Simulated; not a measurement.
# Single-point calculation of CsH

System: CsH (Pm-3m, 2 atoms in the cell).
Method: DFT, r2SCAN, PAW with the program's default frozen-core files, scalar-relativistic; levels at fixed fractional wave vectors of a strained or displaced cell, no spin polarisation.

The structure derives from a Materials Project entry. It belongs to a series of runs on one base structure; here: all lengths changed by +0.5 %, PAW files. Figures and captions count atoms from 1; the log counts them from 0 in places.

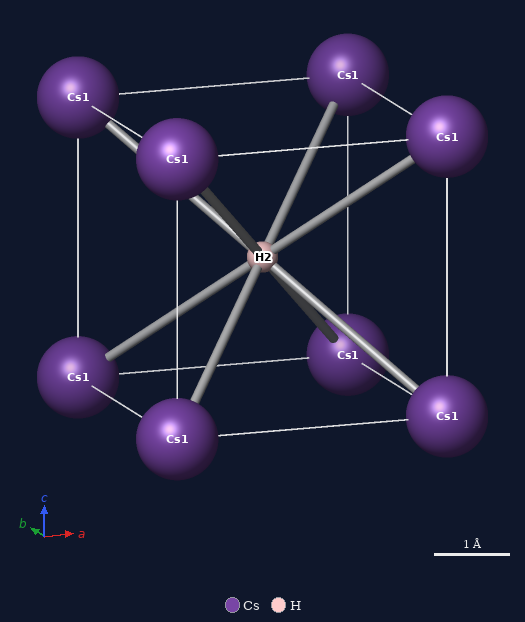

Figure 1. The input geometry (ball-and-stick view of the cell of the calculation, seen slightly off an axis; atoms are numbered from 1 in the order of the input).

Key numbers

- outcome: converged
- space group (tolerance 0.01 Å): Pm-3m (221)
- electrons treated: 10
- free energy: −5702.3606 eV
- Fermi energy: 4.042 eV
- gap on the k-point mesh: 3.19 eV
- pressure: −0.24 GPa
- largest force (length of the vector): under 0.001 eV/Å
- hardware: 1 thread of Intel Xeon (Granite Rapids), 32 GiB of memory available, shared host
- wall time: 1.6 s
- peak memory: 0.44 GiB

The input
```yaml
crystal:
  lattice:
    - [3.8375005827, 0.0, 0.0]
    - [0.0, 3.8375005827, 0.0]
    - [0.0, 0.0, 3.8375005827]
  atoms:
    - { symbol: Cs, position: [0.0, 0.0, 0.0] }
    - { symbol: H, position: [0.5, 0.5, 0.5] }
kpoints:
  mp_grid: { grid: [6, 6, 6] }
scf:
  occupations: { method: fixed }
  convergence: { dr2_threshold: 1.0e-10 }
hamiltonian:
  xc: r2scan
  pseudopotentials: { kind: paw }
output:
  forces: true
  stress: true
  eigenstates:
    kpoints:
      - [0.0, 0.0, 0.0]
      - [0.5, 0.5, 0.5]
      - [0.0, 0.0, 0.5]
      - [0.0, 0.5, 0.0]
      - [0.5, 0.0, 0.0]
      - [-0.5, -0.5, 0.0]
      - [-0.5, 0.0, -0.5]
      - [0.0, -0.5, -0.5]
  eigenvalues: true
```

Run as:
```bash
dft run input.yaml --threads 1 --pin off --max-ram 3072MiB --backend cpu --events-out ev --progress --plain --runs-dir out
```

The program's output
```
Engine: dft, x86_64-unknown-linux-gnu
Pseudopotentials: kind: paw
Pseudopotential: Cs, paw, valence charge 9, recommended cutoff 500 eV (meta_gga), Cs.paw
Pseudopotential: H, paw, valence charge 1, recommended cutoff 500 eV (meta_gga), H.paw
Functional definition: r2SCAN
  parameter k0 = 0.174
  parameter k1 = 0.065
  parameter a1 = 4.9479
  exchange = r2scan_x(k0 = k0, k1 = k1, a1 = a1)
  correlation = r2scan_c
Crystal: 2 atoms, lattice volume = 56.513 Å³
Basis set: ecut = 500 eV, 1365 PW (Γ), exchange–correlation on 120×120×120 points (64 copies of the dense FFT grid, shifted against one another)
Bands: 9, of which v1, the nominal top of the filled ones, is band 5 counted from 1 (4 counted from 0)
Symmetry: 48 space group operations
Space group: Pm-3m (ITA 221), of the structure as read, at distance tolerance 3.8e-5 Å
k-points: 20 of 216
Non-local potential: Cs, projectors of the file, l = 0: 3, l = 1: 2, l = 2: 2, l = 3: 2
Non-local potential: H, projectors of the file, l = 0: 2, l = 1: 1
PAW form: soft (Blöchl's): semilocal exchange-correlation on the pseudo side does not see the compensation charge
PAW frozen core: Cs, regenerated for the run's functional (the file was generated under x = pbe(κ = 0.804, μ = 0.2195149727645171), c = pbe(β = 0.06672455060314922))
PAW one-centre angular grid: Cs, 302 points (default); XC on 160 Gauss nodes
PAW one-centre angular grid: H, 302 points (default); XC on 160 Gauss nodes
Initial density: superposition of atomic densities (neutral atoms: chi_scale 0, normalization atom), corrected by the library's trained network
Initial wavefunctions: pseudopotential atomic-orbital guess
Functional: x = r2scan, c = r2scan; τ floored in thin density (d = 2e-4 eV/Å³)
SCF iter   1: F=—  HF=-5702.352061 eV  |F-HF|=—  |Δ(HF+E_count)|=         —  Δρ=3.65e-3  dr2=8.15e-3  dr2_τ=6.19e-4  ethr=1.77e-3  ⟨swp⟩=5.0  Hψ=1195  notcnv=0  defer=34
preconditioner: auto → none  [insulator: Δε(μ)=3.234 eV  Ē_g=12.503 eV  n_scr=6 (ndim 8)  ℏωp=14.0 eV  f_vac=0.000  ε∞_Penn≈2.2]
SCF iter   2: F=—  HF=-5702.360434 eV  |F-HF|=—  |Δ(HF+E_count)|=   8.37e-3  Δρ=1.24e-3  dr2=6.00e-4  dr2_τ=5.83e-5  ethr=8.15e-5  ⟨swp⟩=2.4  Hψ=474  notcnv=0  defer=39
SCF iter   3: F=—  HF=-5702.360545 eV  |F-HF|=—  |Δ(HF+E_count)|=   1.11e-4  Δρ=3.38e-4  dr2=4.03e-5  dr2_τ=6.62e-6  ethr=6.00e-6  ⟨swp⟩=2.1  Hψ=306  notcnv=0  defer=39
SCF iter   4: F=—  HF=-5702.360571 eV  |F-HF|=—  |Δ(HF+E_count)|=   2.52e-5  Δρ=5.41e-5  dr2=9.43e-7  dr2_τ=6.80e-8  ethr=4.03e-7  ⟨swp⟩=2.2  Hψ=240  notcnv=0  defer=33
SCF iter   5: F=—  HF=-5702.360572 eV  |F-HF|=—  |Δ(HF+E_count)|=   1.23e-6  Δρ=6.49e-6  dr2=1.16e-8  dr2_τ=1.87e-9  ethr=9.43e-9  ⟨swp⟩=2.1  Hψ=268  notcnv=0  defer=16
SCF iter   6: F=—  HF=-5702.360572 eV  |F-HF|=—  |Δ(HF+E_count)|=   1.76e-8  Δρ=4.34e-7  dr2=1.31e-10  dr2_τ=1.60e-11  ethr=1.16e-10  ⟨swp⟩=2.0  Hψ=271  notcnv=0  defer=16
SCF iter   7: F=-5702.360572 eV  HF=-5702.360572 eV  |F-HF|=1.82e-12  |Δ(HF+E_count)|=  4.27e-11  Δρ=8.59e-8  dr2=3.35e-12  dr2_τ=3.28e-13  ethr=1.00e-12  ⟨swp⟩=7.5  Hψ=1238  notcnv=0
SCF 1 converged in 7 iterations: F = -5702.360572 eV  dr2 = 3.35e-12
  greatest PAW one-centre occupation: 0.913 electrons in one spin orbital (limit 2), on the Cs atom at site 0 (counted from 0), in its partial waves of l = 0
NSCF: frozen V_eff on 8 k-points
SCF converged after 7 iterations
Free energy (F): -5702.360572 eV
Harris-Foulkes:  -5702.360572 eV  (|F-HF|=1.82e-12)
Internal energy: -5702.360572 eV  (E = F + TS)
E sigma→0 (E₀):  -5702.360572 eV
Fermi energy:    4.042136 eV
--- Per-component energies (eV) ---
  E_band       = -57.980417
  E_kinetic    = 155.502837
  E_local      = -238.108762  (includes V_loc(G=0)·N_el)
  E_nonlocal   = 30.472306
  E_hartree    = 78.931575
  E_xc         = -171.943693
  E_vxc        = -150.466539  (∫ρ·V_xc dr)
  E_paw        = -5093.674162  (= ΣΔE_a)
  E_vpaw       = -20.253201  (= ΣTr[D̂ρ^β])
  E_aug_tail   = -0.000385  (compensation charges beyond the density's cutoff)
  E_vtau       = 7.010160  (kinetic-family band-sum trace: ∫τ·v_τ [+ j·A + Jᵃ·Aᵃ] dr)
  E_ewald      = -463.590166
  E_core_change = 0.049879  (= ΣΔE_core)
  E_smearing   = -0.000000  (= −TS)
  E_closure    = -0.000000  (closes the sum)
  Σ components = -5702.360572   (vs F -5702.360572, Δ=0.00e0)
--- Forces (eV/Å), atoms counted from 1 ---
  atom   1  Cs    -0.00000000    -0.00000000    -0.00000000
  atom   2  H      0.00000000     0.00000000     0.00000000
  max |Σ_I F_I| component: 2.22e-31 eV/Å
--- Stress (GPa, compression-positive) ---
       -0.244949       0.000000       0.000000
        0.000000      -0.244949       0.000000
        0.000000       0.000000      -0.244949
  P = ⅓ Tr σ = -0.2449 GPa (-2.449 kbar)
--- Band table (eV; the first three rows and the last of 20) ---
  k-point 0: bands = ["-18.4113", "-4.1450", "-4.1450", "-4.1450", "2.1821", "7.8762", "7.8762", "11.9251", "14.0095"]
  k-point 1: bands = ["-18.3734", "-4.5694", "-4.1087", "-4.1087", "2.5607", "8.0368", "8.3278", "11.2861", "12.4244"]
  k-point 2: bands = ["-18.2958", "-5.2931", "-4.0344", "-4.0344", "3.3263", "7.8975", "8.4186", "11.1096", "11.1096"]
  k-point 19: bands = ["-17.9660", "-5.0964", "-5.0964", "-5.0964", "4.0421", "7.2302", "7.2302", "7.2302", "15.9828"]
```

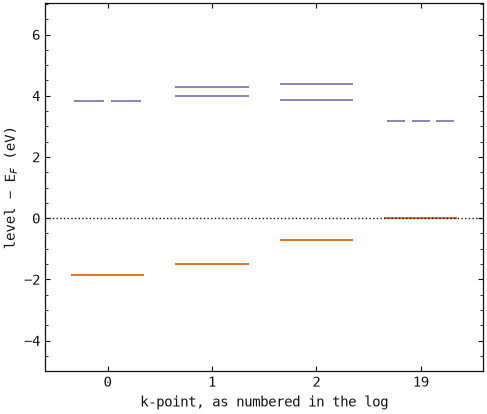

Figure 2. Kohn–Sham levels near the Fermi level (dotted) at the few k-points that the log prints; levels within 0.02 eV of each other stand side by side. Among these points the highest filled and lowest empty levels are 3.19 eV apart, which is the gap on the mesh.
